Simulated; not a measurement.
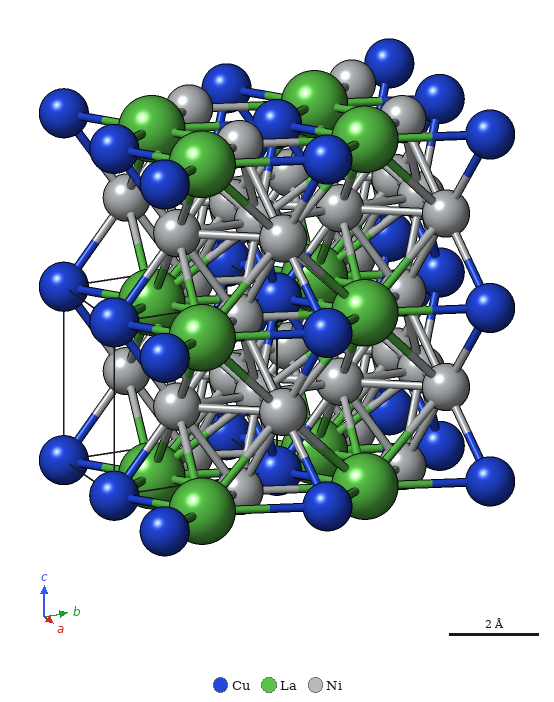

Figure 1. The input geometry (ball-and-stick view of the cell of the calculation, repeated 2 × 2 × 2, seen slightly off an axis). An atom can appear more than once, as a periodic image.

## LaCuNi4: geometry relaxation (part 1 of 2)

The run: geometry relaxation of LaCuNi4 (P-6m2, 6 atoms in the cell). Method and program: DFT PBEsol, scalar-relativistic, plane waves, PAW, spin-polarised.

The structure derives from a Materials Project entry.

Log:
```
La: projections on atomic orbitals take those of the free atom [Kr 4d10] 4f0 5s2 5p6 5d1 6s2, of charge +0.00 (hamiltonian.pseudopotentials.projection_atoms); the dataset's partial waves leave at most 1.9e-5 of an orbital's norm unspanned inside its sphere
Engine: dft, aarch64-unknown-linux-gnu
Pseudopotentials: kind: paw
Pseudopotential: Cu, paw, valence charge 19, recommended cutoff 420 eV (normal), Cu.paw
Pseudopotential: La, paw, valence charge 11, recommended cutoff 420 eV (normal), La.paw
Pseudopotential: Ni, paw, valence charge 18, recommended cutoff 420 eV (normal), Ni.paw
Functional definition: PBEsol
  exchange = pbesol_x
  correlation = pbesol_c
Crystal: 6 atoms, lattice volume = 85.887 Å³
Basis set: ecut = 420 eV, 1687 PW (Γ), exchange–correlation on 72×72×54 points (8 copies of the dense FFT grid, shifted against one another)
Bands: 62, of which v1, the nominal top of the filled ones, is band 51 counted from 1 (50 counted from 0)
Symmetry: 12 space group operations
Space group: P-6m2 (ITA 187), of the structure as read, at distance tolerance 4.4e-5 Å
Magnetic group: BNS 187.209 (UNI 1439), of the structure as read, at distance tolerance 4.4e-5 Å
k-points: 60 of 648 (time reversal used)
Non-local potential: Cu, projectors of the file, l = 0: 3, l = 1: 2, l = 2: 3, l = 3: 1
Non-local potential: La, projectors of the file, l = 0: 3, l = 1: 2, l = 2: 2, l = 3: 3
Non-local potential: Ni, projectors of the file, l = 0: 3, l = 1: 2, l = 2: 3, l = 3: 1
PAW form: soft (Blöchl's): semilocal exchange-correlation on the pseudo side does not see the compensation charge
PAW frozen core: Cu, regenerated for the run's functional, and the local potential with it (the file was generated under x = pbe(κ = 0.804, μ = 0.2195149727645171), c = pbe(β = 0.06672455060314922))
PAW frozen core: La, regenerated for the run's functional, and the local potential with it (the file was generated under x = pbe(κ = 0.804, μ = 0.2195149727645171), c = pbe(β = 0.06672455060314922))
PAW frozen core: Ni, regenerated for the run's functional, and the local potential with it (the file was generated under x = pbe(κ = 0.804, μ = 0.2195149727645171), c = pbe(β = 0.06672455060314922))
PAW one-centre angular grid: Cu, 590 points (default); XC on 64 Gauss nodes
PAW one-centre angular grid: La, 590 points (default); XC on 64 Gauss nodes
PAW one-centre angular grid: Ni, 590 points (default); XC on 64 Gauss nodes
Initial density: superposition of atomic densities (chi_scale 0.1, normalization cell, long waves kept (reshape's long-wave potential 0.00 eV rms))
Starting moments: Σ|m| = 0.94 μB on 4 of 6 sites
Initial wavefunctions: pseudopotential atomic-orbital guess
Functional: x = pbesol(κ = 0.804, μ = 0.12345679012345678), c = pbesol(β = 0.046)
SCF iter   1: F=—  HF=-35987.237362 eV  |F-HF|=—  |Δ(HF+E_count)|=         —  Δρ=4.17e-1 (↑4.13e-1 ↓4.17e-1)  dr2=5.47e2  dr2_m=2.70e-1  M=0.096 μB ∫|m|=0.219 μB  β_m=0.30  ethr=3.10e-3  ⟨swp⟩=4.8  Hψ=22109  notcnv=0
preconditioner: auto → Kerker (q_TF=auto, 2.808 Å⁻¹)  [metal: Δε(μ)=0.012 eV  Ē_g=5.720 eV  σ=0.050 eV  W_gap=0.13  n_scr=26 (ndim 8)  ℏωp=31.0 eV  f_vac=0.000  D(μ)=4.66/eV (n_scr^D=44)]
spin=Collinear: Kerker preconditioning applied to the charge; magnetization (m = ρ↑ − ρ↓) channel mixes plain (no charge-response kernel on spin).
SCF iter   2: F=—  HF=-36005.576911 eV  |F-HF|=—  |Δ(HF+E_count)|=    1.83e1  Δρ=2.29e-1 (↑2.24e-1 ↓2.29e-1)  dr2=1.03e2  dr2_m=2.63e-2  M=0.781 μB ∫|m|=0.850 μB  β_m=1.00  ethr=3.10e-3  ⟨swp⟩=3.6  Hψ=22073  notcnv=0  defer=680
SCF iter   3: F=—  HF=-35976.037545 eV  |F-HF|=—  |Δ(HF+E_count)|=    2.95e1  Δρ=1.07e-1 (↑1.04e-1 ↓1.07e-1)  dr2=2.13e1  dr2_m=7.02e-2  M=0.371 μB ∫|m|=0.550 μB  β_m=0.30  ethr=3.10e-3  ⟨swp⟩=3.9  Hψ=19815  notcnv=0  defer=622
SCF iter   4: F=—  HF=-35972.471737 eV  |F-HF|=—  |Δ(HF+E_count)|=    3.57e0  Δρ=6.82e-2 (↑6.82e-2 ↓6.71e-2)  dr2=9.39e0  dr2_m=9.97e-3  M=0.493 μB ∫|m|=0.659 μB  β_m=1.00  ethr=3.10e-3  ⟨swp⟩=2.3  Hψ=15424  notcnv=0  defer=704
SCF iter   5: F=—  HF=-35971.424011 eV  |F-HF|=—  |Δ(HF+E_count)|=    1.05e0  Δρ=1.30e-2 (↑1.18e-2 ↓1.30e-2)  dr2=5.54e-1  dr2_m=2.17e-3  M=0.492 μB ∫|m|=0.670 μB  β_m=0.30  ethr=3.10e-3  ⟨swp⟩=3.0  Hψ=16013  notcnv=0  defer=683
SCF iter   6: F=—  HF=-35971.440248 eV  |F-HF|=—  |Δ(HF+E_count)|=   1.62e-2  Δρ=1.36e-2 (↑1.36e-2 ↓1.29e-2)  dr2=5.31e-1  dr2_m=1.82e-3  M=0.537 μB ∫|m|=0.715 μB  β_m=1.00  ethr=5.43e-4  ⟨swp⟩=2.0  Hψ=9213  notcnv=0  defer=705
SCF iter   7: F=—  HF=-35971.732774 eV  |F-HF|=—  |Δ(HF+E_count)|=   2.93e-1  Δρ=2.52e-2 (↑2.45e-2 ↓2.52e-2)  dr2=1.51e0  dr2_m=1.16e-3  M=0.493 μB ∫|m|=0.683 μB  β_m=0.30  ethr=5.21e-4  ⟨swp⟩=2.9  Hψ=14156  notcnv=0  defer=705
SCF iter   8: F=—  HF=-35971.432229 eV  |F-HF|=—  |Δ(HF+E_count)|=   3.01e-1  Δρ=3.66e-3 (↑3.66e-3 ↓3.63e-3)  dr2=6.18e-2  dr2_m=3.09e-4  M=0.540 μB ∫|m|=0.729 μB  β_m=1.00  ethr=5.21e-4  ⟨swp⟩=2.3  Hψ=15300  notcnv=0  defer=665
SCF iter   9: F=—  HF=-35971.438252 eV  |F-HF|=—  |Δ(HF+E_count)|=   6.02e-3  Δρ=1.53e-3 (↑1.18e-3 ↓1.53e-3)  dr2=6.24e-3  dr2_m=4.16e-4  M=0.562 μB ∫|m|=0.757 μB  β_m=1.00  ethr=6.06e-5  ⟨swp⟩=2.0  Hψ=14629  notcnv=0  defer=666
SCF iter  10: F=—  HF=-35971.461707 eV  |F-HF|=—  |Δ(HF+E_count)|=   2.35e-2  Δρ=7.78e-3 (↑6.96e-3 ↓7.78e-3)  dr2=1.35e-1  dr2_m=7.47e-4  M=0.592 μB ∫|m|=0.791 μB  β_m=1.00  ethr=6.12e-6  ⟨swp⟩=2.7  Hψ=14531  notcnv=0  defer=666
SCF iter  11: F=—  HF=-35971.448375 eV  |F-HF|=—  |Δ(HF+E_count)|=   1.33e-2  Δρ=2.64e-3 (↑2.64e-3 ↓2.44e-3)  dr2=1.59e-2  dr2_m=1.01e-4  M=0.596 μB ∫|m|=0.802 μB  β_m=1.00  ethr=6.12e-6  ⟨swp⟩=2.1  Hψ=15150  notcnv=0  defer=657
SCF iter  12: F=—  HF=-35971.444838 eV  |F-HF|=—  |Δ(HF+E_count)|=   3.54e-3  Δρ=1.05e-3 (↑9.09e-4 ↓1.05e-3)  dr2=1.26e-3  dr2_m=5.49e-5  M=0.600 μB ∫|m|=0.811 μB  β_m=0.30  ethr=6.12e-6  ⟨swp⟩=2.0  Hψ=13513  notcnv=0  defer=657
Mixer restart at iter 12: flushing history
spin-set hold released at iteration 12 (site moments contracting): the magnetisation degrees of freedom join the quasi-Newton model from the next iteration; the mixer history was flushed
SCF iter  13: F=—  HF=-35971.445720 eV  |F-HF|=—  |Δ(HF+E_count)|=   8.82e-4  Δρ=9.02e-4 (↑8.46e-4 ↓9.02e-4)  dr2=9.90e-4  dr2_m=1.69e-4  M=0.608 μB ∫|m|=0.823 μB  β_m=0.55  ethr=1.23e-6  ⟨swp⟩=1.5  Hψ=6933  notcnv=0  defer=657
SCF iter  14: F=—  HF=-35971.447160 eV  |F-HF|=—  |Δ(HF+E_count)|=   1.44e-3  Δρ=2.26e-3 (↑1.89e-3 ↓2.26e-3)  dr2=1.07e-2  dr2_m=2.92e-4  M=0.629 μB ∫|m|=0.859 μB  β_m=0.29  ethr=9.70e-7  ⟨swp⟩=2.0  Hψ=13040  notcnv=0  defer=657  recentre
SCF iter  15: F=—  HF=-35971.446542 eV  |F-HF|=—  |Δ(HF+E_count)|=   6.18e-4  Δρ=8.83e-4 (↑8.14e-4 ↓8.83e-4)  dr2=8.18e-4  dr2_m=3.39e-4  M=0.629 μB ∫|m|=0.856 μB  β_m=0.51  ethr=9.70e-7  ⟨swp⟩=2.0  Hψ=12558  notcnv=0  defer=657
SCF iter  16: F=—  HF=-35971.446737 eV  |F-HF|=—  |Δ(HF+E_count)|=   1.95e-4  Δρ=1.01e-3 (↑2.90e-4 ↓1.01e-3)  dr2=8.49e-4  dr2_m=1.58e-4  M=0.650 μB ∫|m|=0.891 μB  β_m=0.47  ethr=8.02e-7  ⟨swp⟩=2.0  Hψ=10049  notcnv=0  defer=657
SCF iter  17: F=—  HF=-35971.446710 eV  |F-HF|=—  |Δ(HF+E_count)|=   2.61e-5  Δρ=5.44e-4 (↑5.44e-4 ↓2.36e-4)  dr2=3.56e-4  dr2_m=3.29e-5  M=0.654 μB ∫|m|=0.899 μB  β_m=0.53  ethr=8.02e-7  ⟨swp⟩=2.0  Hψ=9849  notcnv=0  defer=657
SCF iter  18: F=—  HF=-35971.446691 eV  |F-HF|=—  |Δ(HF+E_count)|=   1.94e-5  Δρ=1.77e-4 (↑1.77e-4 ↓6.76e-5)  dr2=2.00e-5  dr2_m=7.05e-6  M=0.665 μB ∫|m|=0.920 μB  β_m=0.67  ethr=3.50e-7  ⟨swp⟩=1.9  Hψ=9935  notcnv=0  defer=657
SCF iter  19: F=—  HF=-35971.446735 eV  |F-HF|=—  |Δ(HF+E_count)|=   4.44e-5  Δρ=6.37e-5 (↑4.46e-5 ↓6.37e-5)  dr2=4.82e-6  dr2_m=1.78e-7  M=0.674 μB ∫|m|=0.935 μB  β_m=0.84  ethr=1.96e-8  ⟨swp⟩=2.1  Hψ=13059  notcnv=0  defer=657
SCF iter  20: F=—  HF=-35971.446739 eV  |F-HF|=—  |Δ(HF+E_count)|=   3.20e-6  Δρ=2.48e-5 (↑2.48e-5 ↓2.36e-5)  dr2=1.52e-6  dr2_m=2.32e-8  M=0.674 μB ∫|m|=0.935 μB  β_m=0.72  ethr=4.72e-9  ⟨swp⟩=2.0  Hψ=12758  notcnv=0  defer=657
SCF iter  21: F=—  HF=-35971.446738 eV  |F-HF|=—  |Δ(HF+E_count)|=   1.33e-7  Δρ=1.93e-5 (↑1.18e-5 ↓1.93e-5)  dr2=5.11e-7  dr2_m=2.19e-8  M=0.674 μB ∫|m|=0.934 μB  β_m=0.64  ethr=1.49e-9  ⟨swp⟩=2.0  Hψ=12780  notcnv=0  defer=657
iter 22 did not close the SCF: its close was put off for a magnetic moment that had not settled (scf_convergence_deferred on its scf_iter line)
SCF iter  22: F=-35971.446738 eV  HF=-35971.446738 eV  |F-HF|=6.40e-8  |Δ(HF+E_count)|=   6.11e-8  Δρ=6.08e-6 (↑4.78e-6 ↓6.08e-6)  dr2=7.11e-8  dr2_m=4.65e-9  M=0.674 μB ∫|m|=0.934 μB  β_m=0.82  ethr=9.80e-11  ⟨swp⟩=9.8  Hψ=36000  notcnv=0
SCF iter  23: F=-35971.446738 eV  HF=-35971.446738 eV  |F-HF|=4.36e-9  |Δ(HF+E_count)|=   1.13e-8  Δρ=1.44e-6 (↑1.43e-6 ↓1.44e-6)  dr2=8.24e-9  dr2_m=7.34e-10  M=0.674 μB ∫|m|=0.934 μB  ethr=6.98e-11  ⟨swp⟩=3.0  Hψ=23884  notcnv=0
SCF 1 converged in 23 iterations: F = -35971.446738 eV  dr2 = 8.24e-9
  greatest PAW one-centre occupation: 1.001 electrons in one spin orbital (limit 2), on the Ni atom at site 2 (counted from 0), in its partial waves of l = 1
relax step   1: F+E_penalty+E_count = -35971.44673840 eV  Δ(F+E_penalty+E_count) = +0.000e0 eV  max|allowed force component| = 2.130e-2 eV/Å  Δτ_max = 0.0000 Å  P = -4.007 GPa  Ω = 85.887 Å³  (23 SCF iters, dr2 threshold 1.00e-7 eV, accepted)
Crystal: 6 atoms, lattice volume = 83.911 Å³
Basis set: ecut = 420 eV, 1663 PW (Γ), exchange–correlation on 72×72×54 points (8 copies of the dense FFT grid, shifted against one another)
Initial density: handed on by an earlier stage of this run
Starting moments: Σ|m| = 0.94 μB on 4 of 6 sites; this step starts from the density that it was given
Initial wavefunctions: those handed on with the density
iter 1 solved again at ethr=6.11e-5 eV; its pass at ethr=3.10e-3 eV (dr2=6.23e-2 eV) is discarded
SCF iter   1: F=—  HF=-35971.485396 eV  |F-HF|=—  |Δ(HF+E_count)|=         —  Δρ=4.96e-3 (↑4.54e-3 ↓4.96e-3)  dr2=6.29e-2  dr2_m=1.69e-4  M=0.672 μB ∫|m|=0.926 μB  β_m=0.30  ethr=6.11e-5  ⟨swp⟩=1.1  Hψ=30585  notcnv=0
preconditioner: auto → Kerker (q_TF=auto, 2.819 Å⁻¹)  [metal: Δε(μ)=0.012 eV  Ē_g=6.846 eV  σ=0.050 eV  W_gap=0.13  n_scr=26 (ndim 8)  ℏωp=31.9 eV  f_vac=0.000  D(μ)=6.64/eV (n_scr^D=70)]
spin=Collinear: Kerker preconditioning applied to the charge; magnetization (m = ρ↑ − ρ↓) channel mixes plain (no charge-response kernel on spin).
SCF iter   2: F=—  HF=-35971.479925 eV  |F-HF|=—  |Δ(HF+E_count)|=   5.47e-3  Δρ=3.14e-3 (↑2.45e-3 ↓3.14e-3)  dr2=1.71e-2  dr2_m=2.12e-4  M=0.662 μB ∫|m|=0.913 μB  β_m=0.26  ethr=6.11e-5  ⟨swp⟩=2.0  Hψ=12010  notcnv=0
SCF iter   3: F=—  HF=-35971.478474 eV  |F-HF|=—  |Δ(HF+E_count)|=   1.45e-3  Δρ=2.07e-3 (↑1.53e-3 ↓2.07e-3)  dr2=1.03e-2  dr2_m=2.96e-4  M=0.656 μB ∫|m|=0.907 μB  β_m=0.23  ethr=1.68e-5  ⟨swp⟩=2.0  Hψ=11708  notcnv=0
SCF iter   4: F=—  HF=-35971.477790 eV  |F-HF|=—  |Δ(HF+E_count)|=   6.84e-4  Δρ=8.29e-4 (↑8.29e-4 ↓7.71e-4)  dr2=2.50e-3  dr2_m=1.37e-4  M=0.657 μB ∫|m|=0.907 μB  β_m=0.35  ethr=1.01e-5  ⟨swp⟩=1.2  Hψ=7493  notcnv=0
SCF iter   5: F=—  HF=-35971.477344 eV  |F-HF|=—  |Δ(HF+E_count)|=   4.46e-4  Δρ=5.16e-4 (↑4.90e-4 ↓5.16e-4)  dr2=2.42e-4  dr2_m=8.24e-5  M=0.649 μB ∫|m|=0.897 μB  β_m=0.68  ethr=2.45e-6  ⟨swp⟩=2.0  Hψ=11227  notcnv=0
SCF iter   6: F=—  HF=-35971.477639 eV  |F-HF|=—  |Δ(HF+E_count)|=   2.95e-4  Δρ=1.24e-3 (↑5.69e-4 ↓1.24e-3)  dr2=2.02e-3  dr2_m=9.66e-5  M=0.641 μB ∫|m|=0.885 μB  β_m=0.68  ethr=2.37e-7  ⟨swp⟩=2.1  Hψ=13631  notcnv=0
SCF iter   7: F=—  HF=-35971.477463 eV  |F-HF|=—  |Δ(HF+E_count)|=   1.77e-4  Δρ=2.28e-4 (↑2.28e-4 ↓2.24e-4)  dr2=9.29e-5  dr2_m=1.43e-5  M=0.639 μB ∫|m|=0.881 μB  β_m=0.84  ethr=2.37e-7  ⟨swp⟩=2.0  Hψ=11981  notcnv=0
SCF iter   8: F=—  HF=-35971.477468 eV  |F-HF|=—  |Δ(HF+E_count)|=   4.82e-6  Δρ=1.80e-4 (↑9.70e-5 ↓1.80e-4)  dr2=3.36e-5  dr2_m=4.90e-6  M=0.637 μB ∫|m|=0.876 μB  β_m=0.92  ethr=9.11e-8  ⟨swp⟩=1.9  Hψ=9514  notcnv=0
SCF iter   9: F=—  HF=-35971.477469 eV  |F-HF|=—  |Δ(HF+E_count)|=   1.12e-6  Δρ=1.27e-4 (↑8.44e-5 ↓1.27e-4)  dr2=3.01e-5  dr2_m=4.13e-7  M=0.635 μB ∫|m|=0.871 μB  β_m=0.84  ethr=3.29e-8  ⟨swp⟩=2.0  Hψ=11131  notcnv=0
SCF iter  10: F=—  HF=-35971.477467 eV  |F-HF|=—  |Δ(HF+E_count)|=   1.73e-6  Δρ=2.99e-5 (↑2.87e-5 ↓2.99e-5)  dr2=2.49e-6  dr2_m=1.37e-8  M=0.634 μB ∫|m|=0.870 μB  β_m=0.88  ethr=2.95e-8  ⟨swp⟩=1.4  Hψ=8027  notcnv=0
iter 11 did not close the SCF: its close was put off until two iterations running show no level that it waits for move by more than its bar (scf_convergence_deferred on its scf_iter line)
SCF iter  11: F=-35971.477466 eV  HF=-35971.477467 eV  |F-HF|=5.55e-7  |Δ(HF+E_count)|=   1.20e-7  Δρ=1.44e-5 (↑1.44e-5 ↓1.42e-5)  dr2=5.00e-7  dr2_m=2.34e-9  M=0.634 μB ∫|m|=0.870 μB  β_m=0.74  ethr=5.88e-10  ⟨swp⟩=3.7  Hψ=27005  notcnv=0
iter 12 did not close the SCF: its close was put off until two iterations running show no level that it waits for move by more than its bar (scf_convergence_deferred on its scf_iter line)
SCF iter  12: F=-35971.477467 eV  HF=-35971.477467 eV  |F-HF|=5.41e-8  |Δ(HF+E_count)|=   5.86e-8  Δρ=4.43e-6 (↑3.44e-6 ↓4.43e-6)  dr2=4.65e-8  dr2_m=3.82e-10  M=0.634 μB ∫|m|=0.870 μB  β_m=0.64  ethr=4.90e-10  ⟨swp⟩=3.0  Hψ=24619  notcnv=0
SCF iter  13: F=-35971.477467 eV  HF=-35971.477467 eV  |F-HF|=3.20e-8  |Δ(HF+E_count)|=   4.77e-9  Δρ=3.97e-6 (↑2.93e-6 ↓3.97e-6)  dr2=3.47e-8  dr2_m=2.23e-10  M=0.634 μB ∫|m|=0.870 μB  ethr=4.56e-11  ⟨swp⟩=2.0  Hψ=18591  notcnv=0
SCF 2 converged in 13 iterations: F = -35971.477467 eV  dr2 = 3.47e-8
[... from here on the iterations of each SCF are left out, up to the last one ...]
relax step   2: F+E_penalty+E_count = -35971.47746693 eV  Δ(F+E_penalty+E_count) = -3.073e-2 eV  max|allowed force component| = 9.588e-3 eV/Å  Δτ_max = 0.0003 Å  P = -0.873 GPa  Ω = 83.911 Å³  energy of the carried Pulay correction = +4.888e-4 eV  (13 SCF iters, dr2 threshold 6.00e-7 eV, accepted)
Crystal: 6 atoms, lattice volume = 83.416 Å³
preconditioner: auto → Kerker (q_TF=auto, 2.821 Å⁻¹)  [metal: Δε(μ)=0.006 eV  Ē_g=6.894 eV  σ=0.050 eV  W_gap=0.06  n_scr=26 (ndim 8)  ℏωp=32.0 eV  f_vac=0.000  D(μ)=6.61/eV (n_scr^D=70)]
spin=Collinear: Kerker preconditioning applied to the charge; magnetization (m = ρ↑ − ρ↓) channel mixes plain (no charge-response kernel on spin).
SCF 3 converged in 10 iterations: F = -35971.479040 eV  dr2 = 8.78e-8
relax step   3: F+E_penalty+E_count = -35971.47903991 eV  Δ(F+E_penalty+E_count) = -1.573e-3 eV  max|allowed force component| = 3.651e-3 eV/Å  Δτ_max = 0.0002 Å  P = -0.002 GPa  Ω = 83.416 Å³  energy of the carried Pulay correction = +6.131e-4 eV  (10 SCF iters, dr2 threshold 6.00e-7 eV, accepted)
Crystal: 6 atoms, lattice volume = 83.431 Å³
preconditioner: auto → Kerker (q_TF=auto, 2.821 Å⁻¹)  [metal: Δε(μ)=0.007 eV  Ē_g=6.900 eV  σ=0.050 eV  W_gap=0.08  n_scr=26 (ndim 8)  ℏωp=32.0 eV  f_vac=0.000  D(μ)=6.60/eV (n_scr^D=70)]
spin=Collinear: Kerker preconditioning applied to the charge; magnetization (m = ρ↑ − ρ↓) channel mixes plain (no charge-response kernel on spin).
SCF 4 converged in 10 iterations: F = -35971.479048 eV  dr2 = 1.67e-8
relax step   4: F+E_penalty+E_count = -35971.47904780 eV  Δ(F+E_penalty+E_count) = -7.889e-6 eV  max|allowed force component| = 2.695e-2 eV/Å  Δτ_max = 0.0019 Å  P = -0.006 GPa  Ω = 83.431 Å³  energy of the carried Pulay correction = +6.095e-4 eV  (10 SCF iters, dr2 threshold 7.53e-8 eV, accepted)
Crystal: 6 atoms, lattice volume = 83.421 Å³
preconditioner: auto → Kerker (q_TF=auto, 2.821 Å⁻¹)  [metal: Δε(μ)=0.006 eV  Ē_g=6.900 eV  σ=0.050 eV  W_gap=0.07  n_scr=26 (ndim 8)  ℏωp=32.0 eV  f_vac=0.000  D(μ)=6.60/eV (n_scr^D=70)]
spin=Collinear: Kerker preconditioning applied to the charge; magnetization (m = ρ↑ − ρ↓) channel mixes plain (no charge-response kernel on spin).
SCF 5 converged in 7 iterations: F = -35971.479111 eV  dr2 = 3.96e-8
relax step   5: F+E_penalty+E_count = -35971.47911061 eV  Δ(F+E_penalty+E_count) = -6.281e-5 eV  max|allowed force component| = 4.687e-3 eV/Å  Δτ_max = 0.0013 Å  P = +0.003 GPa  Ω = 83.421 Å³  energy of the carried Pulay correction = +6.118e-4 eV  (7 SCF iters, dr2 threshold 4.54e-8 eV, accepted)
Initial wavefunctions: pseudopotential atomic-orbital guess (no wavefunctions were taken with the density)
iter 1 solved again at ethr=7.95e-8 eV; its pass at ethr=3.10e-3 eV (dr2=8.11e-5 eV) is discarded
```

The PBEsol cell relaxation behind this (6 atoms in its input) took 2.6 min of wall time on 8 threads of Arm Neoverse N1, with a peak memory of 0.93 GiB. Launch command: `dft run input.yaml --threads 8 --pin off --max-ram 14336MiB --backend cpu --events-out ev --progress --plain --runs-dir out`. The host was shared with other jobs. The program was a development build.
